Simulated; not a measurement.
# Angle-resolved view of monolayer VO2F, part 2 of 5

How far below the vacuum do the levels of monolayer VO2F lie, and where along the normal do they sit?

DFT, r2SCAN+U, plane-wave PAW, default files, scalar-relativistic (the session's first sound run).

So far. Step 2 (The crystal that the slab is cut from): The starting moments died away, so the state found is non-magnetic.

## Step 3: Relaxing the atoms

System of this step: VO2F. The cell holds 4 atoms: 1 F, 2 O and 1 V. Its edges and angles: a = 3.188 Å, b = 4.241 Å, c = 17.453 Å, α = 90.0°, β = 90.0°, γ = 90.0°. It derives from VO2F. How the cell was made: sheets cut from a layered crystal; 1 sheet. Regions: L1, 1 atom (1 F); L2, 2 atoms (1 V and 1 O); L3, 1 atom (1 O). Vacuum lies along c.

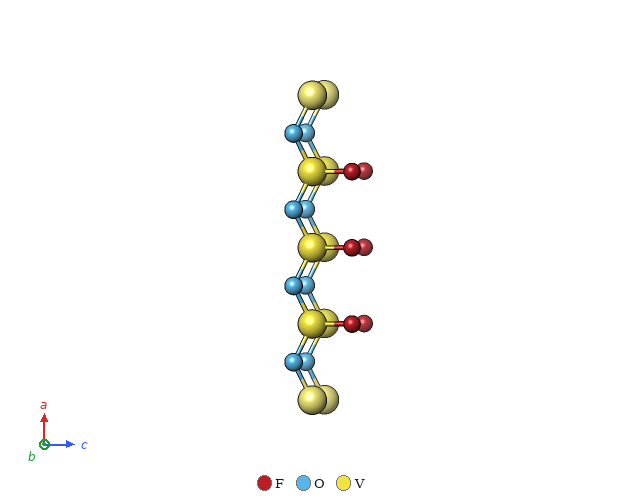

The cell of this step (fluorine red, oxygen blue, vanadium yellow). 3×2×1 cells are drawn. Some periodic images of atoms are drawn too.

The cut or typed positions aren't at rest, and spectra shift with geometry, so the relaxation comes first. A dipole correction cancels the field between unlike faces. A dispersion term is on.

Input file input.yaml:

```yaml
crystal:
  lattice:
    - [3.188488, 0.0, 0.0]
    - [0.0, 4.241158423, 0.0]
    - [0.0, 0.0, 17.453189806]
  atoms:
    - { symbol: F, position: [0.5, 0.632799561, 0.570279125] }
    - { symbol: O, position: [0.5, 0.156613603, 0.472418712] }
    - { symbol: V, position: [0.5, 0.538913727, 0.471772169], spin: 2.0 }
    - { symbol: O, position: [0.0, 0.644892567, 0.429720875] }
magnetization:
  spin_polarized: true
kpoints:
  mp_grid: { grid: [8, 6, 1] }
scf:
  occupations: { method: fermi_dirac, width: 0.02 }
  n_extra_bands: 8
hamiltonian:
  xc: r2scan
  pseudopotentials: { kind: paw }
  dispersion: d3bj
  hubbard: [{ species: V, l: d, u_eff: 1.6 }]
output:
  forces: true
  write_potential: true
  volumetric_format: []
efield:
  axis: 3
  dipole_correction: true
relax:
  f_tol: 0.03
  max_steps: 45
  cell: { fix: [c, alpha, beta] }
```

On the command line:

```bash
> dft run input.yaml --threads 2 --pin off --max-ram 4096MiB --backend cpu --events-out ev --progress --plain --runs-dir out
```

Numbers of over 12 decimals in the logs are rounded to 6 here.

The log of the run:

```text
Warning: the engine holds no damping parameters fitted to this dispersion correction and functional, so the run takes those fitted to r2scan beside the three-body term, which d3bj leaves out (hamiltonian.dispersion, under Limitations)
[...]
Crystal: 4 atoms, lattice volume = 236.017 Å³
Basis set: ecut = 500 eV, 5967 PW (Γ), exchange–correlation on 96×128×512 points (64 copies of the dense FFT grid, shifted against one another)
Bands: 24, of which v1, the nominal top of the filled ones, is band 16 counted from 1 (15 counted from 0)
Symmetry: 2 space group operations
k-points: 20 of 48 (time reversal used)
[...]
Starting moments: Σ|m| = 2 μB on 1 of 4 sites
[...]
SCF iter   1: F=—  HF=-4869.455533 eV  |F-HF|=—  |Δ(HF+E_count)|=         —  Δρ=7.64e-2 (↑7.64e-2 ↓4.75e-2)  dr2=3.13e1  dr2_τ=5.13e-1  dr2_m=2.11e0  M=0.000 μB ∫|m|=0.539 μB  β_m=0.30  ethr=3.10e-3  p=-0.000 e·Å  D=-3.96e-8 V/Å  ΔV_dip=0.00 eV  dr2_dipole=1.86e-2  V_vac-E_F(+/−)=9.13/9.13 eV  ⟨swp⟩=6.2  Hψ=4553  notcnv=0
efield: sawtooth ramp at fractional position 0.9500 (placed from the atoms, in the widest stretch of the axis that holds none; the zero of the levels goes with the place), width 0.1000; the density the first Hamiltonian is built on has a dipole p = -0.000 e·Å; the dipole correction subtracts the counter field D = -3.96e-8 V/Å, which shifts the + side's vacuum level by +0.00 eV against the − side's; the planar-averaged density in the ramp window peaks in size at 3.2e-6 e/Å³
[...]
spin=Collinear: Resta preconditioning applied to the charge; magnetization (m = ρ↑ − ρ↓) channel mixes plain (no charge-response kernel on spin).
SCF iter   2: F=—  HF=-4864.973822 eV  |F-HF|=—  |Δ(HF+E_count)|=    4.48e0  Δρ=4.14e-2 (↑3.91e-2 ↓4.14e-2)  dr2=1.44e1  dr2_τ=5.37e-1  dr2_m=4.59e-1  M=0.000 μB ∫|m|=1.541 μB  β_m=0.30  ethr=3.10e-3  p=-0.053 e·Å  D=-4.08e-2 V/Å  ΔV_dip=0.71 eV  dr2_dipole=1.17e-2  V_vac-E_F(+/−)=9.75/9.04 eV  ⟨swp⟩=4.0  Hψ=2824  notcnv=0  defer=120  κ⁻¹=1.0e0(r=1)
[...]
SCF iter  25: F=-4864.357835 eV  HF=-4864.357835 eV  |F-HF|=1.82e-11  |Δ(HF+E_count)|=  2.82e-11  Δρ=1.22e-7 (↑1.22e-7 ↓1.19e-7)  dr2=7.51e-12  dr2_τ=8.38e-13  dr2_m=2.80e-11  M=0.000 μB ∫|m|=0.000 μB  ethr=1.00e-12  p=-0.125 e·Å  D=-9.57e-2 V/Å  ΔV_dip=1.67 eV  dr2_dipole=3.24e-14  V_vac-E_F(+/−)=8.19/6.52 eV  ⟨swp⟩=4.4  Hψ=3708  notcnv=0
[...]
SCF 1 converged in 25 iterations: F = -4864.357835 eV  dr2 = 7.51e-12
[...]
relax step   1: F+E_penalty+E_count = -4864.35783539 eV  Δ(F+E_penalty+E_count) = +0.000e0 eV  max|allowed force component| = 1.878e0 eV/Å  Δτ_max = 0.0000 Å  P = -2.045 GPa  Ω = 236.017 Å³  fix = [c, alpha, beta]  reactions: c -1.920 GPa; alpha +0.115 GPa/rad  (25 SCF iters, accepted)
Crystal: 4 atoms, lattice volume = 231.538 Å³
Basis set: ecut = 500 eV, 5907 PW (Γ), exchange–correlation on 96×128×512 points (64 copies of the dense FFT grid, shifted against one another)
[...]
Starting moments: Σ|m| = 2 μB on 1 of 4 sites; this step starts from the density that it was given
[...]
iter 1 solved again at ethr=5.85e-5 eV; its pass at ethr=3.10e-3 eV (dr2=1.87e-2 eV) is discarded
SCF iter   1: F=—  HF=-4864.421193 eV  |F-HF|=—  |Δ(HF+E_count)|=         —  Δρ=1.68e-3 (↑1.68e-3 ↓1.64e-3)  dr2=1.89e-2  dr2_τ=1.66e-2  dr2_m=2.27e-3  M=0.000 μB ∫|m|=0.014 μB  β_m=0.30  ethr=5.85e-5  p=-0.122 e·Å  D=-9.57e-2 V/Å  ΔV_dip=1.67 eV  dr2_dipole=1.27e-3  V_vac-E_F(+/−)=8.24/6.57 eV  ⟨swp⟩=2.6  Hψ=4866  notcnv=0
efield: sawtooth ramp at fractional position 0.9500 (handed on by an earlier solve), width 0.1000; the density the first Hamiltonian is built on has a dipole p = -0.122 e·Å; the dipole correction subtracts the counter field D = -9.57e-2 V/Å, which shifts the + side's vacuum level by +1.67 eV against the − side's; the planar-averaged density in the ramp window peaks in size at 2.9e-6 e/Å³
[...]
SCF iter   2: F=—  HF=-4864.443975 eV  |F-HF|=—  |Δ(HF+E_count)|=   2.28e-2  Δρ=1.13e-3 (↑1.07e-3 ↓1.13e-3)  dr2=3.96e-3  dr2_τ=1.24e-4  dr2_m=1.16e-3  M=0.000 μB ∫|m|=0.011 μB  β_m=0.30  ethr=5.85e-5  p=-0.112 e·Å  D=-8.74e-2 V/Å  ΔV_dip=1.52 eV  dr2_dipole=6.47e-7  V_vac-E_F(+/−)=8.07/6.55 eV  ⟨swp⟩=3.2  Hψ=1841  notcnv=0  κ⁻¹=1.0e0(r=1)
[...]
SCF iter  15: F=-4864.444577 eV  HF=-4864.444577 eV  |F-HF|=5.46e-12  |Δ(HF+E_count)|=  8.04e-10  Δρ=1.94e-7 (↑1.94e-7 ↓1.90e-7)  dr2=5.20e-11  dr2_τ=2.87e-12  dr2_m=5.81e-11  M=0.000 μB ∫|m|=0.000 μB  ethr=1.00e-12  p=-0.109 e·Å  D=-8.55e-2 V/Å  ΔV_dip=1.49 eV  dr2_dipole=6.52e-13  V_vac-E_F(+/−)=7.97/6.48 eV  ⟨swp⟩=5.0  Hψ=4434  notcnv=0
the starting moments were not kept: the SCF closed with an absolute magnetisation of 1.3e-5 μB, where they sum to 2 μB in size (1 site). That is at most 0.1 of that sum. Measured as dr2_m measures the in/out step, that magnetisation stands 9.0e-11 eV from none, at or under the dr2_threshold of 4.0e-7 eV: it is no larger than a step whose dr2_m would equal this threshold.
SCF 2 converged in 15 iterations: F = -4864.444577 eV  dr2 = 5.20e-11
relax step   2: F+E_penalty+E_count = -4864.44457705 eV  Δ(F+E_penalty+E_count) = -8.674e-2 eV  max|allowed force component| = 7.992e-1 eV/Å  Δτ_max = 0.0177 Å  P = -0.865 GPa  Ω = 231.538 Å³  energy of the carried Pulay correction = +7.289e-4 eV  fix = [c, alpha, beta]  reactions: c -0.790 GPa; alpha +0.056 GPa/rad  (15 SCF iters, dr2 threshold 4.00e-7 eV, accepted)
Crystal: 4 atoms, lattice volume = 228.114 Å³
Basis set: ecut = 500 eV, 5839 PW (Γ), exchange–correlation on 96×128×512 points (64 copies of the dense FFT grid, shifted against one another)
[...]
SCF iter  15: F=-4864.461201 eV  HF=-4864.461201 eV  |F-HF|=8.19e-12  |Δ(HF+E_count)|=  1.30e-10  Δρ=1.79e-7 (↑1.79e-7 ↓1.69e-7)  dr2=1.18e-11  dr2_τ=1.83e-12  dr2_m=5.66e-11  M=0.000 μB ∫|m|=0.000 μB  ethr=1.00e-12  p=-0.101 e·Å  D=-8.02e-2 V/Å  ΔV_dip=1.40 eV  dr2_dipole=4.81e-13  V_vac-E_F(+/−)=7.84/6.44 eV  ⟨swp⟩=4.5  Hψ=4136  notcnv=0
[...]
SCF 3 converged in 15 iterations: F = -4864.461201 eV  dr2 = 1.18e-11
[...]
basis re-selected at this cell: Δ(F+E_penalty+E_count) = +1.443e-3 eV, ΔP = +0.006 GPa vs the last step (what re-selecting the basis moved, of the pressure what is left beyond the Pulay correction that the steps carried, after the strain that the cell walked since its last selection, with what the two solves' SCF thresholds leave and, on support functions, any second-order correction that the steps lacked; it is no m [...]
WARN: The output density's exchange-correlation potential varies sharply where the density is thin. Do not read a vacuum level from v_tot or v_xc, or from such a field of the output density. On a cell that repeats whose density bears no net charge and no dipole along the vacuum's axis use v_es (v_loc + v_h of the components); under efield.dipole_correction with no amplitude use v_es + v_field, which holds any externa [...]
SCF converged after 8 iterations
Stability not checked: this state was not tested for a lower state beside it, because the mixer in use, unlike msr1, does not test its closes by its own steps (another_mixer; see scf.mixing.algorithm and scf.lower_state_search)
Magnetization: 0.0000 μB (16.0000 up, 16.0000 down)
Absolute magnetization: 0.0000 μB (∫|ρ↑−ρ↓|, with the PAW one-centre terms)
[...]
Per-site moments (μB) at R_I (Å): [(-1.532977250073805e-8, 0.708873), (-5.283254346548356e-7, 0.652848), (6.426994613160929e-7, 0.652848), (-4.3931096395712995e-7, 0.735787)]
Free energy (F): -4864.460339 eV
[...]
Internal energy: -4864.460339 eV  (E = F + TS)
E sigma→0 (E₀):  -4864.460339 eV
Fermi energy:    -4.547854 eV
Dipole field:    D = -0.080211 V/Å  (p = -0.101095 e·Å, saw-weighted, corrected)
Work function:   Φ+ = 7.8503 eV   Φ− = 6.4504 eV
Levels:          The Fermi level and band energies are counted from a zero that moves with the ramp; work functions are not
[...]
--- Forces (eV/Å), atoms counted from 1 ---
  atom   1  F      0.00000000     0.00050553     0.00117249
  atom   2  O      0.00000000     0.00195671     0.00091706
  atom   3  V      0.00000000    -0.00358127     0.00136403
  atom   4  O      0.00000000     0.00133807    -0.00345230
  max |Σ_I F_I| component: 2.19e-4 eV/Å
--- Stress (GPa, compression-positive) ---
        0.007306       0.000000       0.000000
        0.000000       0.002670      -0.000095
        0.000000      -0.000103       0.001494
  P = ⅓ Tr σ = 0.0038 GPa (0.038 kbar)
--- Band table (eV; the first three rows and the last of 40) ---
  k-point 0 ↑: bands = [... 12 lower, -8.3136, -7.7475, -7.1945, -7.0350, -2.5985, -2.0628, -0.4339, 0.0236, ... 4 higher]
  k-point 1 ↑: bands = [... 12 lower, -8.4739, -7.5833, -7.1875, -6.8076, -2.5030, -2.0146, -0.4026, 0.2454, ... 4 higher]
  k-point 2 ↑: bands = [... 12 lower, -8.5220, -7.4920, -7.1749, -6.5035, -2.3090, -1.9179, -0.3656, 0.2253, ... 4 higher]
  k-point 19 ↓: bands = [... 12 lower, -8.7757, -7.2360, -7.0400, -6.1713, -2.8097, -2.7032, -1.4673, -1.0757, ... 4 higher]
Occupation matrices written to <dir>
--- The result so far, ahead of a search for a lower minimum behind the relaxation; the run's own can be another ---
--- Relaxed structure (6 steps of the walk, 6 accepted, 1 SCFs on fresh bases) ---
  F+E_penalty+E_count = -4864.46033948 eV   max|allowed force component| = 3.636e-3 eV/Å   (the final SCF, on the basis selected at the relaxed cell)
  cell:  # Å, volume = 228.0640 Å³
    - [3.125649, -5.0520800704083125e-18, 0]
    - [-6.7200102193524484e-18, 4.180630, 0]
    - [0, 0, 17.453189806]
  atoms:
    - { symbol: F, position: [0.5, 0.634684, 0.568428] }
    - { symbol: O, position: [0.5, 0.159351, 0.472889] }
    - { symbol: V, position: [0.5, 0.537920, 0.472733] }
    - { symbol: O, position: [-2.8077431276954584e-19, 0.641264, 0.430141] }
--- Search for a lower minimum behind the relaxation: the rows below count on from the relaxation's ---
SCF iter   1: F=-4844.916858 eV  HF=-4869.104075 eV  |F-HF|=2.42e1  |Δ(HF+E_count)|=         —  Δρ=7.98e-2 (↑7.98e-2 ↓4.82e-2)  dr2=2.90e1  dr2_τ=5.44e-1  dr2_m=2.70e0  M=0.000 μB ∫|m|=0.523 μB  β_m=0.30  ethr=3.10e-3  p=-0.000 e·Å  D=-5.81e-8 V/Å  ΔV_dip=0.00 eV  dr2_dipole=6.87e-3  V_vac-E_F(+/−)=9.25/9.25 eV  ⟨swp⟩=6.1  Hψ=4724  notcnv=0
efield: sawtooth ramp at fractional position 0.9500 (set: `efield.ramp_position`, or a place that a band, a saddle search or an elastic batch's reference lends), width 0.1000; the density the first Hamiltonian is built on has a dipole p = -0.000 e·Å; the dipole correction subtracts the counter field D = -5.81e-8 V/Å, which shifts the + side's vacuum level by +0.00 eV against the − side's; the planar-averaged density in the ramp window peaks in size at 3.5e-6 e/Å³
[...]
SCF iter   2: F=-4857.167171 eV  HF=-4864.652246 eV  |F-HF|=7.49e0  |Δ(HF+E_count)|=    4.45e0  Δρ=4.10e-2 (↑2.99e-2 ↓4.10e-2)  dr2=9.24e0  dr2_τ=4.27e-1  dr2_m=6.74e-1  M=0.000 μB ∫|m|=1.319 μB  β_m=0.30  ethr=3.10e-3  p=-0.034 e·Å  D=-2.70e-2 V/Å  ΔV_dip=0.47 eV  dr2_dipole=1.05e-2  V_vac-E_F(+/−)=9.56/9.09 eV  ⟨swp⟩=4.0  Hψ=2800  notcnv=0  defer=120  κ⁻¹=1.0e0(r=1)
[...]
SCF iter  24: F=-4864.460339 eV  HF=-4864.460339 eV  |F-HF|=1.64e-11  |Δ(HF+E_count)|=  3.82e-11  Δρ=7.11e-8 (↑6.53e-8 ↓7.11e-8)  dr2=1.51e-12  dr2_τ=3.12e-13  dr2_m=9.20e-12  M=0.000 μB ∫|m|=0.000 μB  ethr=1.00e-12  p=-0.101 e·Å  D=-8.02e-2 V/Å  ΔV_dip=1.40 eV  dr2_dipole=2.71e-15  V_vac-E_F(+/−)=7.85/6.45 eV  ⟨swp⟩=1.0  Hψ=1960  notcnv=0
SCF 1 converged in 24 iterations: F = -4864.460339 eV  dr2 = 1.51e-12
SCF converged after 8 iterations
[...]
Magnetization: 0.0000 μB (16.0000 up, 16.0000 down)
Absolute magnetization: 0.0000 μB (∫|ρ↑−ρ↓|, with the PAW one-centre terms)
[...]
Per-site moments (μB) at R_I (Å): [(-1.532977250073805e-8, 0.708873), (-5.283254346548356e-7, 0.652848), (6.426994613160929e-7, 0.652848), (-4.3931096395712995e-7, 0.735787)]
Free energy (F): -4864.460339 eV
[...]
Internal energy: -4864.460339 eV  (E = F + TS)
E sigma→0 (E₀):  -4864.460339 eV
Fermi energy:    -4.547854 eV
Dipole field:    D = -0.080211 V/Å  (p = -0.101095 e·Å, saw-weighted, corrected)
Work function:   Φ+ = 7.8503 eV   Φ− = 6.4504 eV
[...]
--- Forces (eV/Å), atoms counted from 1 ---
  atom   1  F      0.00000000     0.00050553     0.00117249
  atom   2  O      0.00000000     0.00195671     0.00091706
  atom   3  V      0.00000000    -0.00358127     0.00136403
  atom   4  O      0.00000000     0.00133807    -0.00345230
  max |Σ_I F_I| component: 2.19e-4 eV/Å
--- Stress (GPa, compression-positive) ---
        0.007306       0.000000       0.000000
        0.000000       0.002670      -0.000095
        0.000000      -0.000103       0.001494
  P = ⅓ Tr σ = 0.0038 GPa (0.038 kbar)
--- Band table (eV; the first three rows and the last of 40) ---
  k-point 0 ↑: bands = [... 12 lower, -8.3136, -7.7475, -7.1945, -7.0350, -2.5985, -2.0628, -0.4339, 0.0236, ... 4 higher]
  k-point 1 ↑: bands = [... 12 lower, -8.4739, -7.5833, -7.1875, -6.8076, -2.5030, -2.0146, -0.4026, 0.2454, ... 4 higher]
  k-point 2 ↑: bands = [... 12 lower, -8.5220, -7.4920, -7.1749, -6.5035, -2.3090, -1.9179, -0.3656, 0.2253, ... 4 higher]
  k-point 19 ↓: bands = [... 12 lower, -8.7757, -7.2360, -7.0400, -6.1713, -2.8097, -2.7032, -1.4673, -1.0757, ... 4 higher]
--- Relaxed structure (6 steps of the walk, 6 accepted, 1 SCFs on fresh bases) ---
[...]
cell:  # Å, volume = 228.0640 Å³
    - [3.125649, -5.0520800704083125e-18, 0]
    - [-6.7200102193524484e-18, 4.180630, 0]
    - [0, 0, 17.453189806]
  atoms:
    - { symbol: F, position: [0.5, 0.634684, 0.568428] }
    - { symbol: O, position: [0.5, 0.159351, 0.472889] }
    - { symbol: V, position: [0.5, 0.537920, 0.472733] }
    - { symbol: O, position: [-2.8077431276954584e-19, 0.641264, 0.430141] }
```

The job ended after 2.9 min (2 threads of Intel Xeon 6975P-C (Granite Rapids), shared host; peak memory 1.1 GiB).

The steps of the relaxation:

| step | energy less that of the first step (eV) | largest force component (eV/Å) | pressure (GPa) | volume (Å³) |
| --- | --- | --- | --- | --- |
| 1 | 0.0000 | 1.8782 | -2.04 | 236.02 |
| 2 | -0.0867 | 0.7992 | -0.86 | 231.54 |
| 3 | -0.1034 | 0.0907 | 0.09 | 228.11 |
| 4 | -0.1038 | 0.0325 | 0.01 | 228.08 |
| 5 | -0.1039 | 0.0671 | -0.01 | 228.09 |
| 6 | -0.1039 | 0.0036 | 0.00 | 228.06 |
| 7* | -0.1025 | 0.0036 | 0.00 | 228.06 |
| 7* | -0.1025 | 0.0036 | 0.00 | 228.06 |

Relaxation steps marked * repeat the geometry before them on a plane-wave basis chosen anew for their cell, so energy and pressure can jump there.

The run keeps the 2 symmetry operations that it works with, so distortions that break them were not tested.

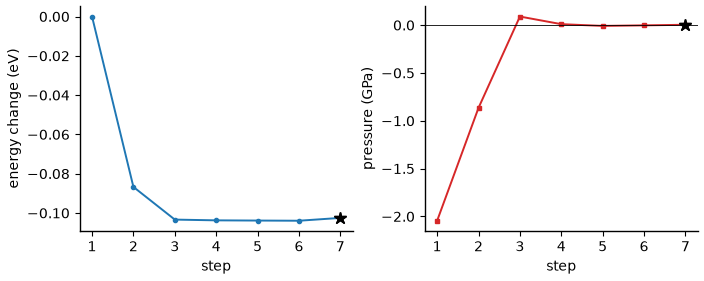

Energy and pressure along the relaxation. Stars mark steps on a basis chosen anew.

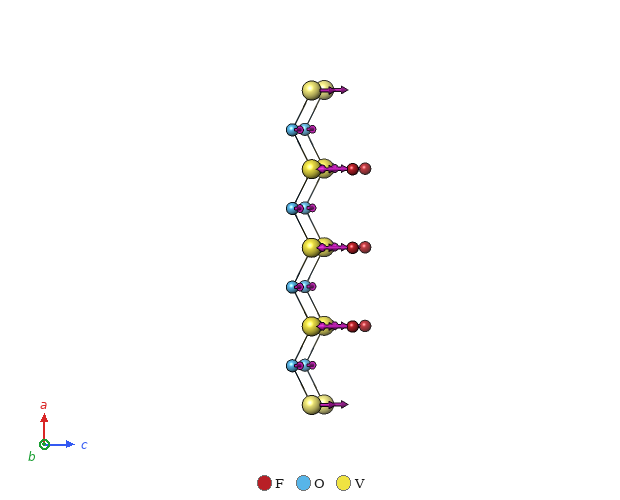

Displacements in the relaxation, exaggerated, measured against the changing cell; the longest in the cell stands for 0.03 Å. 3×2×1 cells are drawn. Some periodic images of atoms are drawn too.

| cell as run | before | after | change |
| --- | --- | --- | --- |
| a (Å) | 3.188 | 3.126 | -2.0 % |
| b (Å) | 4.241 | 4.181 | -1.4 % |

The atoms that moved most (Å, along periodic axes as changes of fractional coordinates times the final cell, across vacuum about the mean position):

| atom | dx | dy | dz | length |
| --- | --- | --- | --- | --- |
| F1 | 0.000 | 0.008 | -0.032 | 0.033 |
| V3 | 0.000 | -0.004 | 0.017 | 0.017 |
| O4 | 0.000 | -0.015 | 0.007 | 0.017 |
| O2 | 0.000 | 0.011 | 0.008 | 0.014 |

Final coordinates:

```xyz
4
Lattice="3.1256 0.0000 0.0000 0.0000 4.1806 0.0000 0.0000 0.0000 17.4532" Properties=species:S:1:pos:R:3
F     1.5628    2.6534    9.9209
O     1.5628    0.6662    8.2534
V     1.5628    2.2488    8.2507
O     0.0000    2.6809    7.5073
```

This step gave:

* free energy: -4864.4603 eV
* Fermi energy: -4.548 eV
* pressure: 0.003823 GPa
* gap on the k-mesh: 2.983 eV
* ionisation potential, upper face: 9.348 eV
* upper vacuum level less the lowest empty level (Kohn–Sham affinity): 6.366 eV
* ionisation potential, lower face: 7.949 eV

The relaxation ends with a largest force component of 0.0036 eV/Å. No moment survives the cycle: this start ends non-magnetic.

(Continued in part 3 of 5.)

[Logs are printed without paths, hosts, clocks, repeated set-up lines and the standing remarks that a program may print on its own settings, such as how far it seeks lower states.]

[Hosts, paths, dates, database ids (printed as entryN), source tags and the programs' standing remarks are cut or masked in the printed files.]

[Maps of the electrostatic potential energy from the program leave out the sawtooth potential of an applied field or a dipole correction, so their vacuum need not be flat; work functions include it.]
